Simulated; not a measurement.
# HfO₂: density of states around the gap, and what it means for S

HfO₂, monoclinic, space group P2₁/c (No. 14), with a = 5.118 Å, b = 5.186 Å, c = 5.284 Å and β = 99.4°. The bands were computed in the unnamed code with PBEsol on 10 × 8 × 8 k-points. The curves assume rigid bands and one relaxation time τ for all carriers. The conduction bands were shifted up by 1.91 eV, to a gap of 5.89 eV. The run uses the measured cell.

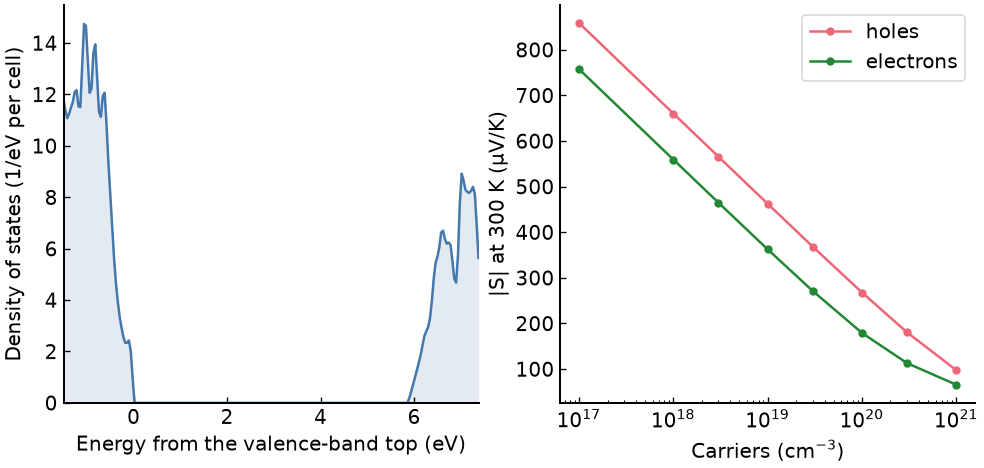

Within 0.3 eV of the edges of the gap the cell has 0.69 states below and 0.35 above, both spins counted. Where an edge holds more states, the same number of carriers leaves the Fermi level further out of the band, so |S| is larger for holes: 268 against 179 µV/K for electrons at 10²⁰ cm⁻³. A crystal with so wide a gap can hardly be doped like this; the curves show what its bands alone would give. Spin–orbit coupling is left out; it would split the bands at the edges, which can change the curves for holes most.

Wall times in the study that this comes from, which may hold more runs than are used here (PBEsol, HfO2, 12 atoms), all on 4 threads of Arm Neoverse V2, shared host:

| program | run | k-mesh | cutoff | dense mesh | runs | wall time |
| --- | --- | --- | --- | --- | --- | --- |
| unnamed code | SCF | 4×4×4 | 420 eV | – | 2 | 7 to 40 s each |
| unnamed code | relaxation of atoms | 6×6×6 | 420 eV | – | 1 | 2.1 min |
| unnamed code | SCF, dense-mesh levels and bands, from a saved state | 6×6×6 | 420 eV | 10×8×8 | 1 | 57 s |
| unnamed code | SCF and states at listed k-points, from a saved state | 6×6×6 | 420 eV | – | 1 | 41 s |
| BoltzTraP2 | BoltzTraP2 interpolation and integration | – | – | 10×8×8 | 1 | 4.1 s |
| unnamed code | relaxation of atoms and states at listed k-points | 4×4×4 | 420 eV | – | 8 | 28 to 45 s each |
| unnamed code | DFPT phonons | 6×6×6 | 420 eV | – | 1 | 17 min |

Each time is that of one step. Some steps read the files of earlier runs, which need not all be listed here.
